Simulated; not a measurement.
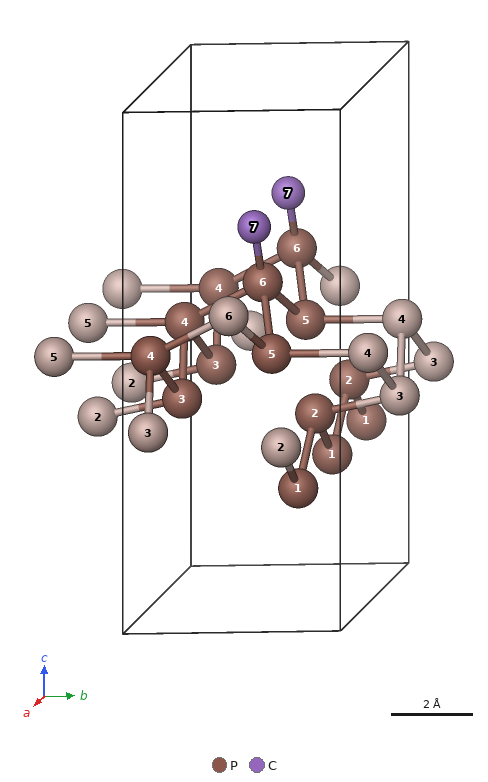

The input geometry (ball-and-stick view of the 2 × 1 repeat of the cell, with the vacuum cut short, seen slightly off an axis; neighbours outside the cell are drawn fainter; atoms are numbered from 1 in the order of the input). An atom can appear more than once, as a periodic image.

**P6C: geometry relaxation (part 1 of 2)**

- system: P6C (slab, 7 atoms in the cell)
- method: DFT PBEsol, scalar-relativistic, plane waves, PAW, no spin polarisation

The structure derives from an entry of the Crystallography Open Database. The input holds or restrains some coordinates. Forces given for the steps count only the free coordinates. It belongs to a series of runs on one base structure; here: C over the place (1/4, 0/4) of the surface cell, its height relaxed. Figures and captions count atoms from 1; the log counts them from 0 in places.

## Log
```
Engine: dft, aarch64-unknown-linux-gnu
Pseudopotentials: kind: paw
Pseudopotential: P, paw, valence charge 5, recommended cutoff 420 eV (normal), P.paw
Pseudopotential: C, paw, valence charge 4, recommended cutoff 420 eV (normal), C.paw
Functional definition: PBEsol
  exchange = pbesol_x
  correlation = pbesol_c
Crystal: 7 atoms, lattice volume = 421.338 Å³
Basis set: ecut = 420 eV, 8199 PW (Γ), exchange–correlation on 48×80×360 points (8 copies of the dense FFT grid, shifted against one another)
Bands: 24, of which v1, the nominal top of the filled ones, is band 17 counted from 1 (16 counted from 0)
Symmetry: 1 space group operations
Space group: P1 (ITA 1), of the structure as read, at distance tolerance 7.5e-5 Å
k-points: 28 of 54 (time reversal used)
Non-local potential: P, projectors of the file, l = 0: 2, l = 1: 2, l = 2: 2
Non-local potential: C, projectors of the file, l = 0: 2, l = 1: 2, l = 2: 1
PAW form: soft (Blöchl's): semilocal exchange-correlation on the pseudo side does not see the compensation charge
PAW frozen core: P, regenerated for the run's functional, and the local potential with it (the file was generated under x = pbe(κ = 0.804, μ = 0.2195149727645171), c = pbe(β = 0.06672455060314922))
PAW frozen core: C, regenerated for the run's functional, and the local potential with it (the file was generated under x = pbe(κ = 0.804, μ = 0.2195149727645171), c = pbe(β = 0.06672455060314922))
PAW one-centre angular grid: P, 110 points (default); XC on 64 Gauss nodes
PAW one-centre angular grid: C, 110 points (default); XC on 64 Gauss nodes
Initial density: superposition of atomic densities (neutral atoms: chi_scale 0, normalization atom), corrected by the library's trained network
Initial wavefunctions: pseudopotential atomic-orbital guess
Functional: x = pbesol(κ = 0.804, μ = 0.12345679012345678), c = pbesol(β = 0.046)
SCF iter   1: F=—  HF=-4679.967150 eV  |F-HF|=—  |Δ(HF+E_count)|=         —  Δρ=1.31e-2  dr2=6.32e0  ethr=1.77e-3  p=-0.167 e·Å  D=-7.18e-2 V/Å  ΔV_dip=1.77 eV  dr2_dipole=1.70e0  V_vac-E_F(+/−)=7.06/5.28 eV  ⟨swp⟩=11.0  Hψ=5430  notcnv=0
efield: sawtooth ramp at fractional position 0.9242 (placed from the atoms, in the widest stretch of the axis that holds none; the zero of the levels goes with the place), width 0.1000; the density the first Hamiltonian is built on has a dipole p = -0.167 e·Å; the dipole correction subtracts the counter field D = -7.18e-2 V/Å, which shifts the + side's vacuum level by +1.77 eV against the − side's; the planar-averaged density in the ramp window peaks in size at 6.3e-6 e/Å³
preconditioner: auto → LDOS  [metal: Δε(μ)=0.009 eV  Ē_g=8.352 eV  σ=0.100 eV  W_gap=0.05  n_scr=36 (ndim 8)  ℏωp=10.5 eV  f_vac=0.634  D(μ)=3.67/eV (n_scr^D=14)  β→1.0]
SCF iter   2: F=—  HF=-4679.796028 eV  |F-HF|=—  |Δ(HF+E_count)|=   1.71e-1  Δρ=1.02e-2  dr2=1.68e0  ethr=1.77e-3  p=-0.124 e·Å  D=-5.33e-2 V/Å  ΔV_dip=1.32 eV  dr2_dipole=3.64e-1  V_vac-E_F(+/−)=6.67/5.36 eV  ⟨swp⟩=3.6  Hψ=1391  notcnv=0  defer=48
SCF iter   3: F=—  HF=-4679.712232 eV  |F-HF|=—  |Δ(HF+E_count)|=   8.38e-2  Δρ=1.81e-3  dr2=1.44e-2  ethr=1.77e-3  p=-0.129 e·Å  D=-5.53e-2 V/Å  ΔV_dip=1.37 eV  dr2_dipole=6.46e-4  V_vac-E_F(+/−)=6.73/5.36 eV  ⟨swp⟩=2.0  Hψ=713  notcnv=0  defer=48
SCF iter   4: F=—  HF=-4679.715513 eV  |F-HF|=—  |Δ(HF+E_count)|=   3.28e-3  Δρ=7.16e-4  dr2=5.38e-3  ethr=4.23e-5  p=-0.122 e·Å  D=-5.26e-2 V/Å  ΔV_dip=1.30 eV  dr2_dipole=1.29e-4  V_vac-E_F(+/−)=6.70/5.40 eV  ⟨swp⟩=2.6  Hψ=1238  notcnv=0  defer=47
SCF iter   5: F=—  HF=-4679.715560 eV  |F-HF|=—  |Δ(HF+E_count)|=   4.72e-5  Δρ=3.00e-4  dr2=8.74e-4  ethr=1.58e-5  p=-0.122 e·Å  D=-5.22e-2 V/Å  ΔV_dip=1.29 eV  dr2_dipole=1.47e-5  V_vac-E_F(+/−)=6.69/5.40 eV  ⟨swp⟩=2.1  Hψ=971  notcnv=0  defer=47
SCF iter   6: F=—  HF=-4679.715630 eV  |F-HF|=—  |Δ(HF+E_count)|=   6.98e-5  Δρ=1.30e-4  dr2=1.35e-4  ethr=2.57e-6  p=-0.121 e·Å  D=-5.18e-2 V/Å  ΔV_dip=1.28 eV  dr2_dipole=9.70e-7  V_vac-E_F(+/−)=6.69/5.41 eV  ⟨swp⟩=2.6  Hψ=1011  notcnv=0  defer=47
SCF iter   7: F=—  HF=-4679.715646 eV  |F-HF|=—  |Δ(HF+E_count)|=   1.70e-5  Δρ=4.76e-5  dr2=2.39e-5  ethr=3.97e-7  p=-0.121 e·Å  D=-5.18e-2 V/Å  ΔV_dip=1.28 eV  dr2_dipole=4.55e-7  V_vac-E_F(+/−)=6.69/5.41 eV  ⟨swp⟩=2.2  Hψ=1031  notcnv=0  defer=47
SCF iter   8: F=-4679.715648 eV  HF=-4679.715647 eV  |F-HF|=7.45e-7  |Δ(HF+E_count)|=   2.83e-7  Δρ=1.38e-5  dr2=1.33e-6  ethr=2.94e-8  p=-0.121 e·Å  D=-5.18e-2 V/Å  ΔV_dip=1.28 eV  dr2_dipole=1.44e-8  V_vac-E_F(+/−)=6.69/5.41 eV  ⟨swp⟩=13.4  Hψ=4215  notcnv=0
SCF 1 converged in 8 iterations: F = -4679.715648 eV  dr2 = 1.33e-6
  greatest PAW one-centre occupation: 0.824 electrons in one spin orbital (limit 2), on the P atom at site 2 (counted from 0), in its partial waves of l = 0
relax step   1: F+E_penalty+E_count = -4679.71564751 eV  Δ(F+E_penalty+E_count) = +0.000e0 eV  max|allowed force component| = 2.025e0 eV/Å  Δτ_max = 0.0000 Å  (8 SCF iters, dr2 threshold 1.00e-5 eV, accepted)
Initial density: handed on by an earlier stage of this run
Initial wavefunctions: those handed on with the density
iter 1 solved again at ethr=2.47e-3 eV; its pass at ethr=3.10e-3 eV (dr2=8.41e-1 eV) is discarded
SCF iter   1: F=—  HF=-4679.865526 eV  |F-HF|=—  |Δ(HF+E_count)|=         —  Δρ=5.98e-3  dr2=8.52e-1  ethr=2.47e-3  p=-0.121 e·Å  D=-5.18e-2 V/Å  ΔV_dip=1.28 eV  dr2_dipole=2.22e-1  V_vac-E_F(+/−)=6.77/5.50 eV  ⟨swp⟩=1.0  Hψ=2293  notcnv=0  defer=44
efield: sawtooth ramp at fractional position 0.9242 (handed on by an earlier solve), width 0.1000; the density the first Hamiltonian is built on has a dipole p = -0.121 e·Å; the dipole correction subtracts the counter field D = -5.18e-2 V/Å, which shifts the + side's vacuum level by +1.28 eV against the − side's; the planar-averaged density in the ramp window peaks in size at 1.6e-7 e/Å³
preconditioner: auto → LDOS  [metal: Δε(μ)=0.037 eV  Ē_g=8.329 eV  σ=0.100 eV  W_gap=0.20  n_scr=36 (ndim 8)  ℏωp=10.5 eV  f_vac=0.635  D(μ)=5.43/eV (n_scr^D=24)  β→1.0]
SCF iter   2: F=—  HF=-4679.835991 eV  |F-HF|=—  |Δ(HF+E_count)|=   2.95e-2  Δρ=3.24e-3  dr2=4.18e-2  ethr=2.47e-3  p=-0.129 e·Å  D=-5.52e-2 V/Å  ΔV_dip=1.36 eV  dr2_dipole=3.87e-5  V_vac-E_F(+/−)=6.79/5.42 eV  ⟨swp⟩=2.0  Hψ=692  notcnv=0  defer=44
SCF iter   3: F=—  HF=-4679.832365 eV  |F-HF|=—  |Δ(HF+E_count)|=   3.63e-3  Δρ=1.43e-3  dr2=4.03e-2  ethr=1.23e-4  p=-0.129 e·Å  D=-5.56e-2 V/Å  ΔV_dip=1.37 eV  dr2_dipole=8.25e-3  V_vac-E_F(+/−)=6.79/5.42 eV  ⟨swp⟩=2.3  Hψ=1250  notcnv=0  defer=45
SCF iter   4: F=—  HF=-4679.830620 eV  |F-HF|=—  |Δ(HF+E_count)|=   1.74e-3  Δρ=4.62e-4  dr2=3.37e-3  ethr=1.19e-4  p=-0.130 e·Å  D=-5.58e-2 V/Å  ΔV_dip=1.38 eV  dr2_dipole=6.97e-4  V_vac-E_F(+/−)=6.78/5.40 eV  ⟨swp⟩=1.0  Hψ=651  notcnv=0  defer=44
SCF iter   5: F=—  HF=-4679.830673 eV  |F-HF|=—  |Δ(HF+E_count)|=   5.22e-5  Δρ=1.36e-4  dr2=1.16e-4  ethr=9.92e-6  p=-0.130 e·Å  D=-5.58e-2 V/Å  ΔV_dip=1.38 eV  dr2_dipole=5.92e-6  V_vac-E_F(+/−)=6.77/5.40 eV  ⟨swp⟩=1.3  Hψ=670  notcnv=0  defer=44
SCF iter   6: F=-4679.830699 eV  HF=-4679.830705 eV  |F-HF|=6.69e-6  |Δ(HF+E_count)|=   3.27e-5  Δρ=4.36e-5  dr2=1.84e-5  ethr=2.94e-7  p=-0.130 e·Å  D=-5.56e-2 V/Å  ΔV_dip=1.37 eV  dr2_dipole=2.37e-6  V_vac-E_F(+/−)=6.77/5.40 eV  ⟨swp⟩=11.9  Hψ=4371  notcnv=0
SCF 2 converged in 6 iterations: F = -4679.830699 eV  dr2 = 1.84e-5
  greatest PAW one-centre occupation: 0.823 electrons in one spin orbital (limit 2), on the P atom at site 2 (counted from 0), in its partial waves of l = 0
relax step   2: F+E_penalty+E_count = -4679.83069855 eV  Δ(F+E_penalty+E_count) = -1.151e-1 eV  max|allowed force component| = 1.412e0 eV/Å  Δτ_max = 0.0662 Å  (6 SCF iters, dr2 threshold 1.00e-4 eV, accepted)
SCF iter   1: F=—  HF=-4679.959197 eV  |F-HF|=—  |Δ(HF+E_count)|=         —  Δρ=7.46e-3  dr2=1.26e0  ethr=3.10e-3  p=-0.130 e·Å  D=-5.56e-2 V/Å  ΔV_dip=1.37 eV  dr2_dipole=3.13e-1  V_vac-E_F(+/−)=6.88/5.51 eV  ⟨swp⟩=4.4  Hψ=1776  notcnv=0  defer=47
efield: sawtooth ramp at fractional position 0.9242 (handed on by an earlier solve), width 0.1000; the density the first Hamiltonian is built on has a dipole p = -0.130 e·Å; the dipole correction subtracts the counter field D = -5.56e-2 V/Å, which shifts the + side's vacuum level by +1.37 eV against the − side's; the planar-averaged density in the ramp window peaks in size at 3.1e-7 e/Å³
preconditioner: auto → LDOS  [metal: Δε(μ)=0.003 eV  Ē_g=8.385 eV  σ=0.100 eV  W_gap=0.02  n_scr=36 (ndim 8)  ℏωp=10.5 eV  f_vac=0.637  D(μ)=5.63/eV (n_scr^D=26)  β→1.0]
SCF iter   2: F=—  HF=-4679.913317 eV  |F-HF|=—  |Δ(HF+E_count)|=   4.59e-2  Δρ=4.50e-3  dr2=7.62e-2  ethr=3.10e-3  p=-0.136 e·Å  D=-5.82e-2 V/Å  ΔV_dip=1.44 eV  dr2_dipole=1.62e-7  V_vac-E_F(+/−)=6.85/5.42 eV  ⟨swp⟩=1.7  Hψ=918  notcnv=0  defer=47
SCF iter   3: F=—  HF=-4679.905879 eV  |F-HF|=—  |Δ(HF+E_count)|=   7.44e-3  Δρ=1.83e-3  dr2=6.99e-2  ethr=2.24e-4  p=-0.138 e·Å  D=-5.91e-2 V/Å  ΔV_dip=1.46 eV  dr2_dipole=1.50e-2  V_vac-E_F(+/−)=6.87/5.42 eV  ⟨swp⟩=2.3  Hψ=1156  notcnv=0  defer=47
SCF iter   4: F=—  HF=-4679.903244 eV  |F-HF|=—  |Δ(HF+E_count)|=   2.64e-3  Δρ=6.74e-4  dr2=7.42e-3  ethr=2.05e-4  p=-0.139 e·Å  D=-5.97e-2 V/Å  ΔV_dip=1.47 eV  dr2_dipole=1.59e-3  V_vac-E_F(+/−)=6.86/5.39 eV  ⟨swp⟩=1.0  Hψ=662  notcnv=0  defer=47
SCF iter   5: F=—  HF=-4679.903211 eV  |F-HF|=—  |Δ(HF+E_count)|=   3.33e-5  Δρ=2.27e-4  dr2=3.67e-4  ethr=2.18e-5  p=-0.139 e·Å  D=-5.99e-2 V/Å  ΔV_dip=1.48 eV  dr2_dipole=1.10e-5  V_vac-E_F(+/−)=6.86/5.38 eV  ⟨swp⟩=1.2  Hψ=650  notcnv=0  defer=47
SCF iter   6: F=-4679.903206 eV  HF=-4679.903220 eV  |F-HF|=1.46e-5  |Δ(HF+E_count)|=   9.84e-6  Δρ=8.36e-5  dr2=5.39e-5  ethr=2.94e-7  p=-0.139 e·Å  D=-5.98e-2 V/Å  ΔV_dip=1.48 eV  dr2_dipole=3.52e-6  V_vac-E_F(+/−)=6.85/5.38 eV  ⟨swp⟩=12.2  Hψ=4650  notcnv=0
SCF 3 converged in 6 iterations: F = -4679.903206 eV  dr2 = 5.39e-5
relax step   3: F+E_penalty+E_count = -4679.90320582 eV  Δ(F+E_penalty+E_count) = -7.251e-2 eV  max|allowed force component| = 3.266e-1 eV/Å  Δτ_max = 0.0800 Å  (6 SCF iters, dr2 threshold 1.00e-4 eV, accepted)
```

Time and hardware: the PBEsol relaxation behind this (7 atoms in its input) took 4.4 min (wall time) on one thread (processor not recorded). The program was a development build.
